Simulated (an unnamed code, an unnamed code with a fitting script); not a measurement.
**Interlayer binding of BaHI (P4/nmm) on a ladder of methods**

Do cheaper functionals agree with RPA on interlayer binding of BaHI (P4/nmm)?

Method: density functionals and EXX+RPA, plane waves, in the unnamed code.

**1. Starting point**

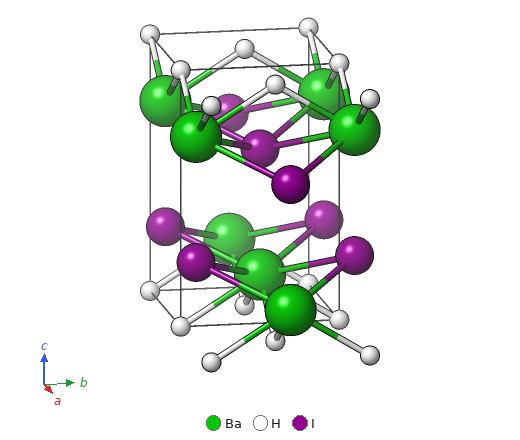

The cell as given, slightly off an axis (barium green, hydrogen white, iodine purple). 2×1×1 cells are drawn. Some periodic images of atoms are drawn too.

The cell and positions come from the Crystallography Open Database and are kept as given unless a step says otherwise. The program's search for lower electronic states was switched off, so nothing shows that the state found is the lowest. Spin-orbit coupling is left out unless a step names it.

**2. Energy LDA**

This step: DFT, LDA, plane waves, PAW.

input.yaml

```yaml
crystal:
  lattice:
    - [4.828, 0.0, 0.0]
    - [0.0, 4.828, 0.0]
    - [0.0, 0.0, 7.867]
  atoms:
    - { symbol: Ba, position: [0.0, 0.5, 0.19] }
    - { symbol: Ba, position: [0.5, 0.0, 0.81] }
    - { symbol: H, position: [0.0, 0.0, 0.0] }
    - { symbol: H, position: [0.5, 0.5, 0.0] }
    - { symbol: I, position: [0.0, 0.5, 0.68] }
    - { symbol: I, position: [0.5, 0.0, 0.32] }
kpoints:
  mp_grid: { grid: [6, 6, 4] }
hamiltonian:
  xc: lda
  pseudopotentials: { kind: paw, source: dft }
scf:
  occupations: { method: fixed }
  n_extra_bands: 6
  lower_state_search: "off"
  convergence: { dr2_threshold: 1.0e-09 }
output:
  eigenvalues: true
```

Run with:

```console
$ dft run input.yaml --threads 16 --pin off --max-ram 64512MiB --backend cuda --events-out ev --progress --plain --runs-dir out --devices 1 --max-vram 157GiB
```

Numbers of over 12 decimals in the logs are rounded to 6 here.

The log of the run:

```text
scf.n_extra_bands = 6 over 28 filled bands (N_el = 56.0): the run solves 34 bands
GPUs: using 1 of 1 available (devices: 1).
Engine: dft, aarch64-unknown-linux-gnu
Pseudopotentials: kind: paw
Pseudopotential: Ba, paw, valence charge 10, recommended cutoff 300 eV (normal), Ba.paw
Pseudopotential: H, paw, valence charge 1, recommended cutoff 800 eV (normal), H.paw
Pseudopotential: I, paw, valence charge 17, recommended cutoff 520 eV (normal), I.paw
Functional definition: SPW92
  exchange = slater_x
  correlation = pw_c
device memory: the entry about to start is reckoned to put 5.3 GiB on a device that reports 182.5 GiB free (of which the cap on the GPU budget leaves the run 157.0 GiB)
GPU FFT provider: cuFFT
GPU libraries: cuBLAS 13.8.1, cuFFT 12.4.0, cuSOLVER 12.3.2
GPU matrix products: emulated (plane waves: as basis.precision tells), large ones in fixed point in workspaces of 1.00 GiB
Crystal: 6 atoms, lattice volume = 183.376 Å³
Basis set: ecut = 800 eV, 9381 PW (Γ)
Bands: 34, of which v1, the nominal top of the filled ones, is band 28 counted from 1 (27 counted from 0)
Symmetry: 16 space group operations
Space group: P4/nmm (ITA 129), of the structure as read, at distance tolerance 5.7e-5 Å
k-points: 30 of 144
Non-local potential: Ba, projectors of the file, l = 0: 3, l = 1: 2, l = 2: 2, l = 3: 2
Non-local potential: H, projectors of the file, l = 0: 2, l = 1: 1, l = 2: 1
Non-local potential: I, projectors of the file, l = 0: 2, l = 1: 2, l = 2: 3, l = 3: 2
PAW form: soft (Blöchl's): semilocal exchange-correlation on the pseudo side does not see the compensation charge
PAW frozen core: Ba, regenerated for the run's functional, and the local potential with it (the file was generated under x = pbe(κ = 0.804, μ = 0.219515), c = pbe(β = 0.066725))
PAW frozen core: I, regenerated for the run's functional, and the local potential with it (the file was generated under x = pbe(κ = 0.804, μ = 0.219515), c = pbe(β = 0.066725))
PAW one-centre angular grid: Ba, 194 points (default); XC on 64 Gauss nodes
PAW one-centre angular grid: H, 110 points (default); XC on 64 Gauss nodes
PAW one-centre angular grid: I, 590 points (default); XC on 64 Gauss nodes
Initial density: superposition of atomic densities (chi_scale 0.1, normalization cell, long waves kept (reshape's long-wave potential 0.13 eV rms))
Initial wavefunctions: pseudopotential atomic-orbital guess
GPU buffer pool allocated for 151875 grid points (all kernels)
GPU transforms: local potential and band sums: pruned to the plane-wave sphere, on 45×45×75
Functional: x = slater, c = lda
SCF iter   1: F=—  HF=-26293.973306 eV  |F-HF|=—  |Δ(HF+E_count)|=         —  Δρ=6.69e-2  dr2=3.06e1  ethr=3.10e-3  ⟨swp⟩=5.6  Hψ=5133  notcnv=0  defer=97
preconditioner: auto → Resta (q_TF=auto, 2.239 Å⁻¹)  ε∞=3.2  [insulator: Δε(μ)=0.656 eV  Ē_g=10.356 eV  n_scr=36 (ndim 8)  ℏωp=15.5 eV  f_vac=0.001  ε∞_Penn≈3.2]
SCF iter   2: F=—  HF=-26286.667629 eV  |F-HF|=—  |Δ(HF+E_count)|=    7.31e0  Δρ=2.30e-2  dr2=1.36e0  ethr=3.10e-3  ⟨swp⟩=4.1  Hψ=2631  notcnv=0  defer=89
SCF iter   3: F=—  HF=-26286.130252 eV  |F-HF|=—  |Δ(HF+E_count)|=   5.37e-1  Δρ=9.93e-3  dr2=2.48e-1  ethr=2.43e-3  ⟨swp⟩=3.0  Hψ=1464  notcnv=0  defer=105
SCF iter   4: F=—  HF=-26286.031783 eV  |F-HF|=—  |Δ(HF+E_count)|=   9.85e-2  Δρ=2.11e-3  dr2=9.56e-3  ethr=4.44e-4  ⟨swp⟩=3.3  Hψ=1649  notcnv=0  defer=116
SCF iter   5: F=—  HF=-26286.032143 eV  |F-HF|=—  |Δ(HF+E_count)|=   3.60e-4  Δρ=7.51e-4  dr2=8.70e-4  ethr=1.71e-5  ⟨swp⟩=3.1  Hψ=1638  notcnv=0  defer=119
SCF iter   6: F=—  HF=-26286.032242 eV  |F-HF|=—  |Δ(HF+E_count)|=   9.85e-5  Δρ=1.80e-4  dr2=6.11e-5  ethr=1.55e-6  ⟨swp⟩=2.0  Hψ=1800  notcnv=0  defer=119
SCF iter   7: F=—  HF=-26286.032229 eV  |F-HF|=—  |Δ(HF+E_count)|=   1.31e-5  Δρ=4.60e-5  dr2=2.95e-6  ethr=1.09e-7  ⟨swp⟩=2.0  Hψ=1794  notcnv=0  defer=111
SCF iter   8: F=—  HF=-26286.031924 eV  |F-HF|=—  |Δ(HF+E_count)|=   3.04e-4  Δρ=1.04e-5  dr2=1.90e-7  ethr=5.27e-9  ⟨swp⟩=2.9  Hψ=1966  notcnv=0  defer=103
SCF iter   9: F=—  HF=-26286.031924 eV  |F-HF|=—  |Δ(HF+E_count)|=   6.59e-8  Δρ=2.95e-6  dr2=8.37e-9  ethr=3.39e-10  ⟨swp⟩=2.6  Hψ=1906  notcnv=0  defer=103
SCF iter  10: F=-26286.031924 eV  HF=-26286.031924 eV  |F-HF|=1.09e-11  |Δ(HF+E_count)|=   1.21e-9  Δρ=5.23e-7  dr2=2.55e-10  ethr=1.79e-12  ⟨swp⟩=13.9  Hψ=5926  notcnv=0
SCF 1 converged in 10 iterations: F = -26286.031924 eV  dr2 = 2.55e-10
[...]
SCF converged after 10 iterations
Free energy (F): -26286.031924 eV
Harris-Foulkes:  -26286.031924 eV  (|F-HF|=1.09e-11)
Internal energy: -26286.031924 eV  (E = F + TS)
E sigma→0 (E₀):  -26286.031924 eV
Fermi energy:    5.799398 eV
--- Per-component energies (eV) ---
  E_band       = -894.346463
  E_kinetic    = 1013.710292
  E_local      = -7362.585194  (includes V_loc(G=0)·N_el)
  E_nonlocal   = 2113.587349
  E_hartree    = 2405.673261
  E_xc         = -1196.796370
  E_vxc        = -747.467315  (∫ρ·V_xc dr)
  E_paw        = -18822.492677  (= ΣΔE_a)
  E_vpaw       = -722.938270  (= ΣTr[D̂ρ^β])
  E_aug_tail   = -0.000058  (compensation charges beyond the density's cutoff)
  E_ewald      = -4439.257870
  E_core_change = 2.129343  (= ΣΔE_core)
  E_smearing   = -0.000000  (= −TS)
  E_closure    = -0.000000  (closes the sum)
  Σ components = -26286.031924   (vs F -26286.031924, Δ=0.00e0)
--- Band table (eV; the first three rows and the last of 30) ---
  k-point 0: bands = [... 24 lower, 4.2220, 4.2220, 4.6895, 4.7943, 8.3620, 9.1997, 9.1997, 9.4689, ... 2 higher]
  k-point 1: bands = [... 24 lower, 4.2479, 4.2479, 4.6992, 5.4017, 8.1301, 9.2899, 9.2995, 9.2995, ... 2 higher]
  k-point 2: bands = [... 24 lower, 4.2711, 4.2711, 4.7091, 5.7994, 7.9672, 8.9932, 9.4196, 9.4196, ... 2 higher]
  k-point 29: bands = [... 24 lower, 3.8005, 3.8005, 4.8964, 4.8964, 10.2647, 10.2647, 10.4871, 10.4871, ... 2 higher]
```

Elapsed: 1.5 s, on 1 × NVIDIA GB200 with 16 threads of Arm Neoverse V2, shared host; peak memory 1.1 GiB; 2.1 s of CPU time.

Total energy -26286.0319 eV.

**3. Energy r2SCAN**

The meta-GGA depends on the orbitals through the kinetic-energy density, which usually opens the gap somewhat.

This step: DFT, r2SCAN, plane waves, PAW.

input.yaml: that of step 2 with these lines changed.

```diff
@@ -15,3 +15,3 @@
 hamiltonian:
-  xc: lda
+  xc: r2scan
   pseudopotentials: { kind: paw, source: dft }
```

The log of the run:

```text
[...]
GPUs: using 1 of 1 available (devices: 1).
[...]
GPU FFT provider: cuFFT
GPU libraries: cuBLAS 13.8.1, cuFFT 12.4.0, cuSOLVER 12.3.2
[...]
Crystal: 6 atoms, lattice volume = 183.376 Å³
Basis set: ecut = 1000 eV, 13233 PW (Γ), exchange–correlation on 288×288×480 points (64 copies of the dense FFT grid, shifted against one another)
[...]
--- Band table (eV; the first three rows and the last of 30) ---
  k-point 0: bands = [... 24 lower, 4.1879, 4.1879, 4.7117, 4.9275, 8.9707, 9.8356, 9.8356, 10.0388, ... 2 higher]
  k-point 1: bands = [... 24 lower, 4.2119, 4.2119, 4.7189, 5.4576, 8.7228, 9.9397, 9.9397, 10.1719, ... 2 higher]
  k-point 2: bands = [... 24 lower, 4.2335, 4.2335, 4.7261, 5.8010, 8.5549, 9.9809, 10.0648, 10.0648, ... 2 higher]
  k-point 29: bands = [... 24 lower, 3.7636, 3.7636, 4.9047, 4.9047, 11.0572, 11.0572, 11.1428, 11.1428, ... 2 higher]
[key lines of the parts left out:]
SCF converged after 10 iterations
Free energy (F): -26999.935097 eV
Fermi energy:    5.801031 eV
```

It took 2.1 s on 1 × NVIDIA GB200 with 16 threads; peak memory 1.4 GiB; 3.1 s of CPU time.

Total energy -26999.9351 eV.

**4. Energy r2SCAN+rVV10**

This step: DFT, r2SCAN with rVV10, plane waves, PAW.

input.yaml: that of step 3 with these lines changed.

```diff
@@ -17,2 +17,3 @@
   pseudopotentials: { kind: paw, source: dft }
+  dispersion: rvv10
 scf:
```

The log of the run:

```text
[...]
GPUs: using 1 of 1 available (devices: 1).
[...]
GPU FFT provider: cuFFT
GPU libraries: cuBLAS 13.8.1, cuFFT 12.4.0, cuSOLVER 12.3.2
[...]
Crystal: 6 atoms, lattice volume = 183.376 Å³
Basis set: ecut = 1000 eV, 13233 PW (Γ), exchange–correlation on 288×288×480 points (64 copies of the dense FFT grid, shifted against one another)
[...]
--- Band table (eV; the first three rows and the last of 30) ---
  k-point 0: bands = [... 24 lower, 4.1710, 4.1710, 4.6858, 4.8964, 8.9134, 9.7865, 9.7865, 9.9638, ... 2 higher]
  k-point 1: bands = [... 24 lower, 4.1953, 4.1953, 4.6934, 5.4368, 8.6575, 9.8922, 9.8922, 10.1044, ... 2 higher]
  k-point 2: bands = [... 24 lower, 4.2171, 4.2171, 4.7010, 5.7863, 8.4860, 9.8976, 10.0198, 10.0198, ... 2 higher]
  k-point 29: bands = [... 24 lower, 3.7419, 3.7419, 4.8820, 4.8820, 11.0128, 11.0128, 11.0781, 11.0781, ... 2 higher]
[key lines of the parts left out:]
SCF converged after 10 iterations
Free energy (F): -26991.334920 eV
Fermi energy:    5.786276 eV
```

Run time: 3.2 s. Hardware: 1 × NVIDIA GB200 with 16 threads; peak memory 1.4 GiB; 4.3 s of CPU time.

Total energy -26991.3349 eV.

**5. Energy r2SCAN-D4**

This step: DFT, r2SCAN with D4 dispersion, plane waves, PAW.

input.yaml: that of step 4 with these lines changed.

```diff
@@ -17,3 +17,3 @@
   pseudopotentials: { kind: paw, source: dft }
-  dispersion: rvv10
+  dispersion: d4
 scf:
```

The log of the run:

```text
[...]
GPUs: using 1 of 1 available (devices: 1).
[...]
GPU FFT provider: cuFFT
GPU libraries: cuBLAS 13.8.1, cuFFT 12.4.0, cuSOLVER 12.3.2
[...]
Crystal: 6 atoms, lattice volume = 183.376 Å³
Basis set: ecut = 1000 eV, 13233 PW (Γ), exchange–correlation on 288×288×480 points (64 copies of the dense FFT grid, shifted against one another)
[...]
--- Band table (eV; the first three rows and the last of 30) ---
  k-point 0: bands = [... 24 lower, 4.1879, 4.1879, 4.7117, 4.9275, 8.9707, 9.8356, 9.8356, 10.0388, ... 2 higher]
  k-point 1: bands = [... 24 lower, 4.2119, 4.2119, 4.7189, 5.4576, 8.7228, 9.9397, 9.9397, 10.1719, ... 2 higher]
  k-point 2: bands = [... 24 lower, 4.2335, 4.2335, 4.7261, 5.8010, 8.5549, 9.9809, 10.0648, 10.0648, ... 2 higher]
  k-point 29: bands = [... 24 lower, 3.7636, 3.7636, 4.9047, 4.9047, 11.0572, 11.0572, 11.1428, 11.1428, ... 2 higher]
[key lines of the parts left out:]
SCF converged after 10 iterations
Free energy (F): -27000.358797 eV
Fermi energy:    5.801031 eV
```

Run time: 2.1 s. Hardware: 1 × NVIDIA GB200 with 16 threads; peak memory 1.4 GiB; 3.1 s of CPU time.

Total energy -27000.3588 eV.

**6. Energy RPA**

The RPA correlation energy is summed at several response cutoffs, since it converges slowly from above.

This step: EXX+RPA on LDA, plane waves, norm-conserving pseudopotentials.

input.yaml: that of step 5 with these lines changed.

```diff
@@ -13,10 +13,8 @@
 kpoints:
-  mp_grid: { grid: [6, 6, 4] }
+  mp_grid: { grid: [3, 3, 2] }
 hamiltonian:
-  xc: r2scan
-  pseudopotentials: { kind: paw, source: dft }
-  dispersion: d4
+  xc: lda
+  pseudopotentials: { kind: nc, xc_functional: pbe }
 scf:
   occupations: { method: fixed }
-  n_extra_bands: 6
   lower_state_search: "off"
@@ -24,2 +22,8 @@
 output:
-  eigenvalues: true
+  rpa_energy:
+    ecut_chi_ladder: [180, 210, 240, 270, 300]
+    long_wavelength: optical_limit
+    n_empty_bands: 764
+basis:
+  ecutwfc: 979.609905
+  xc_grid: 3
```

The log of the run:

```text
GPUs: using 1 of 1 available (devices: 1).
[...]
GPU FFT provider: cuFFT
GPU libraries: cuBLAS 13.8.1, cuFFT 12.4.0, cuSOLVER 12.3.2
[...]
Crystal: 6 atoms, lattice volume = 183.376 Å³
Basis set: ecut = 979.609905 eV, 12793 PW (Γ), exchange–correlation on 150×150×243 points (27 copies of the dense FFT grid, shifted against one another)
Bands: 24, of which v1, the nominal top of the filled ones, is band 18 counted from 1 (17 counted from 0)
Symmetry: 16 space group operations
[...]
k-points: 6 of 18
[...]
GPU buffer pool allocated for 202500 grid points (all kernels)
[...]
SCF iter   1: F=—  HF=-2265.150878 eV  |F-HF|=—  |Δ(HF+E_count)|=         —  Δρ=4.63e-2  dr2=1.92e1  ethr=3.10e-3  ⟨swp⟩=8.5  Hψ=814  notcnv=0  defer=22
[...]
SCF iter  10: F=-2260.109727 eV  HF=-2260.109727 eV  |F-HF|=3.64e-12  |Δ(HF+E_count)|=  1.01e-10  Δρ=8.84e-8  dr2=2.00e-11  ethr=2.78e-12  ⟨swp⟩=19.2  Hψ=1082  notcnv=0
SCF 1 converged in 10 iterations: F = -2260.109727 eV  dr2 = 2.00e-11
[...]
NSCF: frozen V_eff on 6 k-points
[...]
EXX+RPA screening: q 1/6 (q-point 3)
EXX+RPA screening: q 1/6 (q-point 4)
EXX+RPA screening: q 3/6 (q-point 5)
EXX+RPA screening: q 3/6 (q-point 6)
EXX+RPA screening: q 5/6 (q-point 2)
EXX+RPA screening: q 5/6 (q-point 1)
[...]
SCF converged after 10 iterations
Free energy (F): -2260.109727 eV
[...]
Internal energy: -2260.109727 eV  (E = F + TS)
E sigma→0 (E₀):  -2260.109727 eV
Fermi energy:    5.018239 eV
[...]
--- Band table (eV; the first three rows and the last of 6) ---
  k-point 0: bands = [... 14 lower, 3.4425, 3.4425, 3.8422, 3.9953, 7.4903, 8.3460, 8.3460, 8.6161, ... 2 higher]
  k-point 1: bands = [... 14 lower, 3.4947, 3.4947, 3.8625, 5.0182, 7.0914, 8.2077, 8.5665, 8.5665, ... 2 higher]
  k-point 2: bands = [... 14 lower, 3.0148, 3.1681, 4.2978, 4.6764, 7.9339, 8.1358, 8.3410, 8.3990, ... 2 higher]
  k-point 5: bands = [... 14 lower, 2.9567, 3.0437, 4.1398, 4.3466, 8.8978, 9.1954, 9.2985, 9.4493, ... 2 higher]
--- EXX+RPA: 3×3×2 mesh (6 irreducible q, 60/108 k–q pairs), 782 bands' worth read of 787 solved (the sum completed by the states above those read; Γ's head and wings end at those read), 18 occupied, 13 frequency nodes, the response taken to reach 762.9 eV, pair-density box ratio 4, q→0 included in E_x (Coulomb truncated on the Wigner–Seitz cell) and E_c (k·p head, wings) ---
  smallest occupied→empty transition 2.073e0 eV, smallest direct gap 2.073e0 eV
  indirect gap at most 2.073e0 eV, over 6 k-points of the mesh
  E_x                     =      -310.365051 eV
  E_xc[n_v+n_c], E_xc[n_v] =      -586.030796, -338.228803 eV (parent functional, the pass's orbitals; any nonlocal part keeps n_c)
  E_c ladder  E_cut^χ (eV)   ⟨N_G⟩      E_cut^sphere (eV)      E_c (eV)
                  180.00     1005.5            179.99        -47.687713
                  210.00     1269.8            210.29        -48.562430
                  240.00     1544.8            239.65        -49.141256
                  270.00     1850.4            270.29        -49.569085
                  300.00     2162.5            299.89        -49.871633
  E_c(E_cut→∞)            =       -51.788245 ± 0.026277 eV  (E_cut^-3/2 fit over 5 rungs)
  S(q), 5 of 5 wave vectors   |q| (1/Å)       S_0(q)   S_0 (bands read)   S_RPA(q)   (top rung; structure_factors; the frequency nodes sum S_0 to within 2.9e-7)
    ( 0.0000,  0.0000,  0.5000)    0.39934     0.059950           0.059873   0.029582
    ( 0.0000,  0.3333,  0.0000)    0.43380     0.071385           0.071293   0.035241
    ( 0.0000,  0.3333,  0.5000)    0.58962     0.119770           0.119601   0.063110
    ( 0.3333,  0.3333,  0.0000)    0.61349     0.128907           0.128723   0.067914
    ( 0.3333,  0.3333,  0.5000)    0.73201     0.170160           0.169898   0.094496
  core–valence xc dropped  : E_EXX =     -1984.443982 eV   E_EXX+RPA =     -2036.232227 eV
  core–valence xc semilocal: E_EXX =     -2232.245975 eV   E_EXX+RPA =     -2284.034220 eV
```

It took 1.9 min on 1 × NVIDIA GB200 with 16 threads; peak memory 6.8 GiB; 27 min of CPU time.

This step gave:

- exact exchange energy: -310.3651 eV
- RPA correlation energy: -51.7882 eV

Extrapolated from these cutoffs, the correlation energy is -8.63 eV per atom (fit error 0.00); such a limit moves with the range of cutoffs.

RPA ladder, by row:

```csv
response cutoff (eV),mean plane waves,sphere-equivalent cutoff (eV),correlation energy (eV)
180,1006,180,-47.69
210,1270,210.3,-48.56
240,1545,239.7,-49.14
270,1850,270.3,-49.57
300,2162,299.9,-49.87
```

[end of part 1 of 2]

[Paths, hosts, dates, memory and timing lines, banners, echoed tables and standing remarks are left out of the program output.]

[Logs are printed without paths, hosts, clocks, repeated set-up lines and the standing remarks that a program may print on its own settings, such as how far it seeks lower states.]

[Runs of the session that timed out or met a known fault of the program may be left out.]

[Hosts, paths, dates, database ids (printed as entryN), source tags and the programs' standing remarks are cut or masked in the printed files.]
